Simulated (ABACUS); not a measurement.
**K: band-structure run**

- system: K (1 atom in the cell)
- method: Kohn-Sham DFT of a periodic cell, PBE, PseudoDojo NC SR 0.5 PBE stringent, no spin polarisation (ABACUS 3.10.1)

The structure derives from a Materials Project entry. It belongs to a series of runs on one base structure; here: bands on the converged density.

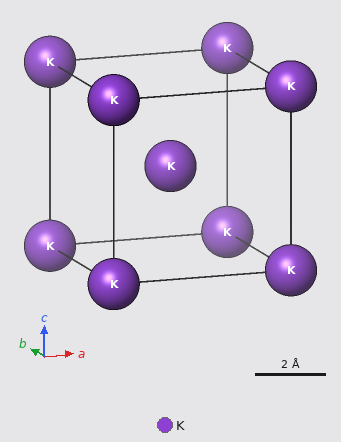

**Figure 1.** The input geometry (ball-and-stick view of the cell 2 times as large as that of the calculation, set on its symmetry axes, seen slightly off an axis).

## Input
```
INPUT_PARAMETERS
suffix              K
calculation         nscf
basis_type          lcao
pseudo_dir          ./
orbital_dir         ./
symmetry            -1
dft_functional      pbe
ecutwfc             100.0
pseudo_rcut         10
nspin               1
nbands              15
ks_solver           genelpa
smearing_method     fd
smearing_sigma      0.00367493
scf_thr             1e-07
scf_nmax            100
mixing_type         broyden
mixing_beta         0.7
init_chg            file
out_band            1
```

## File STRU
```
ATOMIC_SPECIES
K 39.0983 K.upf

NUMERICAL_ORBITAL
K_confined-atom_10au_4s3p2d1f.orb

LATTICE_CONSTANT
1.8897261246

LATTICE_VECTORS
-2.6975585167 2.6975585167 2.6975585167
2.6975585167 -2.6975585167 2.6975585167
2.6975585167 2.6975585167 -2.6975585167

ATOMIC_POSITIONS
Direct

K
0.0
1
0.0000000000 0.0000000000 0.0000000000 1 1 1
```

## File KPT
```
K_POINTS
8
Line
0.00000000 0.00000000 0.00000000 10 // G
0.50000000 -0.50000000 0.50000000 10 // H
0.00000000 0.00000000 0.50000000 10 // N
0.00000000 0.00000000 0.00000000 10 // G
0.25000000 0.25000000 0.25000000 10 // P
0.50000000 -0.50000000 0.50000000 1 // H
0.25000000 0.25000000 0.25000000 10 // P
0.00000000 0.00000000 0.50000000 1 // N
```

Hardware: 4 threads of Intel Xeon (Sapphire Rapids), 16 GiB of memory available, shared host.

Launch command:
```bash
OMP_NUM_THREADS=1 mpirun -np 4 abacus > log
```

## Output
```
ABACUS v3.10.1

               Atomic-orbital Based Ab-initio Computation at UStc

 ------------------------------------------------------------------------------------

 READING GENERAL INFORMATION
                           global_out_dir = OUT.K/
                           global_in_card = INPUT
                               pseudo_dir = ./
                              orbital_dir = ./
                                    DSIZE = 4
                                    GSIZE = 1

 READING UNITCELL INFORMATION
                                    ntype = 1
                  lattice constant (Bohr) = 1.88973
              lattice constant (Angstrom) = 1

 READING ATOM TYPE 1
                               atom label = K
                      L=0, number of zeta = 4
                      L=1, number of zeta = 3
                      L=2, number of zeta = 2
                      L=3, number of zeta = 1
             number of atom for this type = 1

                        TOTAL ATOM NUMBER = 1
DIRECT COORDINATES
    atom                   x                   y                   z     mag                  vx                  vy                  vz
taud_K1            0.0000000000        0.0000000000        0.0000000000  0.0000        0.0000000000        0.0000000000        0.0000000000

                          Volume (Bohr^3) = 529.87
                             Volume (A^3) = 78.5185

 Lattice vectors: (Cartesian coordinate: in unit of a_0)
             -2.69756            +2.69756            +2.69756
             +2.69756            -2.69756            +2.69756
             +2.69756            +2.69756            -2.69756
 Reciprocal vectors: (Cartesian coordinate: in unit of 2 pi/a_0)
                   +0           +0.185353           +0.185353
            +0.185353                  +0           +0.185353
            +0.185353           +0.185353                  +0
 The esolver type has been set to : ksdft_lcao

                PAO radial cut off (Bohr) = 10

 Read in pseudopotential file is K.upf
                     pseudopotential type = NC
          exchange-correlation functional = PBE
                 nonlocal core correction = 1
                        valence electrons = 9
                                     lmax = 2
                           number of zeta = 3
                     number of projectors = 6
                           L of projector = 0
                           L of projector = 0
                           L of projector = 1
                           L of projector = 1
                           L of projector = 2
                           L of projector = 2
     initial pseudo atomic orbital number = 5

 SETUP THE ELECTRONS NUMBER
             electron number of element K = 9
       total electron number of element K = 9
            AUTOSET number of electrons:  = 9
                           occupied bands = 5
                                   NLOCAL = 30
                                   NBANDS = 15
                                   NBANDS = 15
                                   NLOCAL = 30

%%%%%%%%%%%%%%%%%%%%%%%%%%%%%%%%%%%%%%%%%%%%%%%%%%%%%%%%%%%%%%%%%%%%%%%%%%%%%%%%%%%%%%%%%%%%%%%%%%%%%%%%%%
 Warning: the number of valence electrons in pseudopotential > 1 for K: [Ar] 4s1
 Pseudopotentials with additional electrons can yield (more) accurate outcomes, but may be less efficient.
 If you're confident that your chosen pseudopotential is appropriate, you can safely ignore this warning.
%%%%%%%%%%%%%%%%%%%%%%%%%%%%%%%%%%%%%%%%%%%%%%%%%%%%%%%%%%%%%%%%%%%%%%%%%%%%%%%%%%%%%%%%%%%%%%%%%%%%%%%%%%

 SETUP THE PLANE WAVE BASIS
 energy cutoff for charge/potential (unit:Ry) = 400
            fft grid for charge/potential = [ 60, 60, 60 ]
                        fft grid division = [ 3, 3, 3 ]
        big fft grid for charge/potential = [ 20, 20, 20 ]
                                     nbxx = 2000
                                     nrxx = 54000

 SETUP PLANE WAVES FOR CHARGE/POTENTIAL
                    number of plane waves = 71521
                         number of sticks = 2337

 PARALLEL PW FOR CHARGE/POTENTIAL
     PROC   COLUMNS(POT)             PW
        1            584          17880
        2            584          17880
        3            584          17880
        4            585          17881
 --------------- sum -------------------
        4           2337          71521
                            number of |g| = 480
                                  max |g| = 36.0734
                                  min |g| = 0.0687113

----------- Double Check Mixing Parameters Begin ------------
mixing_type: broyden
mixing_beta: 0.7
mixing_gg0: 1
mixing_gg0_min: 0.1
mixing_ndim: 8
----------- Double Check Mixing Parameters End ------------

 SETUP K-POINTS
                                    nspin = 1
                                   nkstot = 62
K-POINTS DIRECT COORDINATES
 KPOINTS    DIRECT_X    DIRECT_Y    DIRECT_Z  WEIGHT
       1  0.00000000  0.00000000  0.00000000  1.0000
       2  0.05000000 -0.05000000  0.05000000  1.0000
       3  0.10000000 -0.10000000  0.10000000  1.0000
       4  0.15000000 -0.15000000  0.15000000  1.0000
       5  0.20000000 -0.20000000  0.20000000  1.0000
       6  0.25000000 -0.25000000  0.25000000  1.0000
       7  0.30000000 -0.30000000  0.30000000  1.0000
       8  0.35000000 -0.35000000  0.35000000  1.0000
       9  0.40000000 -0.40000000  0.40000000  1.0000
      10  0.45000000 -0.45000000  0.45000000  1.0000
      11  0.50000000 -0.50000000  0.50000000  1.0000
      12  0.45000000 -0.45000000  0.50000000  1.0000
      13  0.40000000 -0.40000000  0.50000000  1.0000
      14  0.35000000 -0.35000000  0.50000000  1.0000
      15  0.30000000 -0.30000000  0.50000000  1.0000
      16  0.25000000 -0.25000000  0.50000000  1.0000
      17  0.20000000 -0.20000000  0.50000000  1.0000
      18  0.15000000 -0.15000000  0.50000000  1.0000
      19  0.10000000 -0.10000000  0.50000000  1.0000
      20  0.05000000 -0.05000000  0.50000000  1.0000
      21  0.00000000  0.00000000  0.50000000  1.0000
      22  0.00000000  0.00000000  0.45000000  1.0000
      23  0.00000000  0.00000000  0.40000000  1.0000
      24  0.00000000  0.00000000  0.35000000  1.0000
      25  0.00000000  0.00000000  0.30000000  1.0000
      26  0.00000000  0.00000000  0.25000000  1.0000
      27  0.00000000  0.00000000  0.20000000  1.0000
      28  0.00000000  0.00000000  0.15000000  1.0000
      29  0.00000000  0.00000000  0.10000000  1.0000
      30  0.00000000  0.00000000  0.05000000  1.0000
[... 32 further k points ...]

           k-point number in this process = 62
       minimum distributed K point number = 62

[... K-POINTS CARTESIAN COORDINATES: 62 rows ...]

[... K-POINTS DIRECT COORDINATES: 62 rows ...]

 SETUP PLANE WAVES FOR WAVE FUNCTIONS
     energy cutoff for wavefunc (unit:Ry) = 100
              fft grid for wave functions = [ 60, 60, 60 ]
                    number of plane waves = 10761
                         number of sticks = 657

 PARALLEL PW FOR WAVE FUNCTIONS
     PROC   COLUMNS(POT)             PW
        1            164           2690
        2            164           2690
        3            165           2691
        4            164           2690
 --------------- sum -------------------
        4            657          10761

 SET NONLOCAL PSEUDOPOTENTIAL PROJECTORS
 max number of nonlocal projetors among all species is 6

 -------------------------------------------
 NONSELF-CONSISTENT
 -------------------------------------------

 SETUP SEARCHING RADIUS FOR PROGRAM TO SEARCH ADJACENT ATOMS
                  longest orb rcut (Bohr) = 10
   longest nonlocal projector rcut (Bohr) = 1.66
                     search radius (Bohr) = 23.3
              searching radius is (Bohr)) = 23.3
         searching radius unit is (Bohr)) = 1.89
                         PeriodicBoundary = 1
                        Radius(unit:lat0) = 12.3
                                   glayer = [ 5, 5, 5 ]
                             glayer_minus = [ 4, 4, 4 ]

Find the coordinate range of the input atom(unit:lat0).
                                  min_tau = [ -32.4, -32.4, -32.4 ]
                                  max_tau = [ 32.4, 32.4, 32.4 ]
                                BoxNumber = [ 9, 9, 9 ]

 SETUP EXTENDED REAL SPACE GRID FOR GRID INTEGRATION
                          real space grid = [ 60, 60, 60 ]
                 big cell numbers in grid = [ 20, 20, 20 ]
             meshcell numbers in big cell = [ 3, 3, 3 ]
                        extended fft grid = [ 28, 28, 28 ]
                dimension of extened grid = [ 77, 77, 77 ]
                            UnitCellTotal = 125
              Atom number in sub-FFT-grid = 1
    Local orbitals number in sub-FFT-grid = 30
                                ParaV.nnr = 14625
                                 init_chg = file
 try to read charge from file
 Read in the charge density: OUT.K//K-CHARGE-DENSITY.restart

 LCAO ALGORITHM --------------- ION=   1  ELEC=   1--------------------------------
[... levels at 62 k points of this process ...]

 Density error is 0.00000000000
----------------------------------------------------------
     Energy           Rydberg                 eV
----------------------------------------------------------
 E_KohnSham     -60.1165504728       -817.9276305349
 E_KS(sigma->0) -60.1161358400       -817.9219891661
 E_Harris       -60.1165504728       -817.9276305349
 E_band         -10.6750396001       -145.2413649369
 E_one_elec     -38.0228781605       -517.3277973425
 E_Hartree      19.5237611457        265.6343979732
 E_xc           -12.7034683005       -172.8395532492
 E_Ewald        -28.9131358919       -393.3833951787
 E_entropy(-TS) -0.0008292656        -0.0112827378
 E_descf        0.0000000000         0.0000000000
 E_exx          0.0000000000         0.0000000000
 E_Fermi        0.1544074891         2.1008216655
----------------------------------------------------------

 charge density convergence is achieved
 final etot is -817.92763053 eV
 EFERMI = 2.1008216655 eV

 STATE ENERGY(eV) AND OCCUPATIONS    NSPIN == 1
 1/62 kpoint (Cartesian) = 0.0000 0.0000 0.0000 (2204 pws)
       1       -30.6333      0.0322581
       2       -14.0866      0.0322581
       3       -14.0866      0.0322581
       4       -14.0866      0.0322581
       5      -0.513386      0.0322581
       6        5.79546    2.61474e-34
       7        5.79546    2.61474e-34
       8        5.79546    2.61474e-34
       9        6.77099    8.79205e-43
      10        6.77099    8.79205e-43
      11        9.50886    1.45611e-66
      12        9.50886    1.45611e-66
      13        9.50886    1.45611e-66
      14        11.0963    2.37084e-80
      15        11.0963    2.37084e-80

 2/62 kpoint (Cartesian) = 0.0000 0.018535 0.0000 (2212 pws)
       1       -30.6332      0.0322581
       2       -14.0884      0.0322581
       3       -14.0875      0.0322581
       4       -14.0875      0.0322581
       5      -0.454469      0.0322581
       6        5.72481    1.07417e-33
       7        5.72481    1.07417e-33
       8        5.82901    1.33656e-34
       9        6.56314    5.61566e-41
      10        6.79860    5.06139e-43
      11        9.65142    8.41346e-68
      12        9.68018    4.73291e-68
      13        9.68018    4.73291e-68
      14        10.5969    5.16376e-76
      15        10.9808    2.38785e-79

 3/62 kpoint (Cartesian) = 0.0000 0.037071 0.0000 (2229 pws)
       1       -30.6327      0.0322581
       2       -14.0931      0.0322581
       3       -14.0902      0.0322581
       4       -14.0902      0.0322581
       5      -0.279411      0.0322581
       6        5.55001    3.54257e-32
       7        5.55001    3.54257e-32
       8        5.92931    1.79789e-35
       9        6.08000    8.82943e-37
      10        6.90001    6.65959e-44
      11        9.58889    2.93829e-67
      12        9.94532    2.35620e-70
      13        10.1265    6.29200e-72
      14        10.1265    6.29200e-72
      15        10.7023    6.27394e-77

 4/62 kpoint (Cartesian) = 0.0000 0.055606 0.0000 (2230 pws)
       1       -30.6321      0.0322581
       2       -14.0999      0.0322581
       3       -14.0943      0.0322581
       4       -14.0943      0.0322581
       5     0.00687865      0.0322581
       6        5.34047    2.34099e-30
       7        5.34047    2.34099e-30
       8        5.51455    7.19979e-32
       9        6.09451    6.60581e-37
      10        7.05842    2.80222e-45
      11        8.58738    1.46911e-58
      12        10.1334    5.47672e-72
      13        10.1334    5.47672e-72
      14        10.2313    7.72631e-73
      15        10.9766    2.59602e-79

 5/62 kpoint (Cartesian) = 0.0000 0.074141 0.0000 (2232 pws)
       1       -30.6313      0.0322581
       2       -14.1073      0.0322581
       3       -14.0996      0.0322581
       4       -14.0996      0.0322581
       5       0.396863      0.0322581
       6        4.96600    4.18766e-27
       7        5.14806    1.09808e-28
       8        5.14806    1.09808e-28
       9        6.31937    7.35778e-39
      10        7.04097    3.97210e-45
      11        7.94022    6.14075e-53
      12        9.66682    6.18313e-68
      13        9.66682    6.18313e-68
      14        10.4670    6.93044e-75
      15        11.8311    9.82690e-87

 6/62 kpoint (Cartesian) = 0.0000 0.092676 0.0000 (2249 pws)
       1       -30.6305      0.0322581
       2       -14.1140      0.0322581
       3       -14.1055      0.0322581
       4       -14.1055      0.0322581
       5       0.880205      0.0322581
       6        4.47722    7.37125e-23
       7        4.99979    2.13074e-27
       8        4.99979    2.13074e-27
       9        6.47993    2.96618e-40
      10        6.59328    3.07333e-41
      11        7.99495    2.05526e-53
      12        9.17825    1.08350e-63
      13        9.17825    1.08350e-63
      14        10.6593    1.48012e-76
      15        12.7886        0.00000

[... levels at 56 further k points ...]

 --------------------------------------------
 !FINAL_ETOT_IS -817.9276305349393 eV
 --------------------------------------------

 Output bands in file: OUT.K/BANDS_1.dat
```

## Key numbers

| quantity | value |
| --- | --- |
| outcome | converged |
| space group (tolerance 0.01 Å) | Im-3m (229) |
| electrons treated | 9 |
| Fermi energy of the self-consistent step | 1.570 eV |
| wall time | 0.86 s (CPU time 3.3 s) |
| peak memory | 0.48 GiB |

## Remarks

Points of doubt noted for this run: home made orbitals.
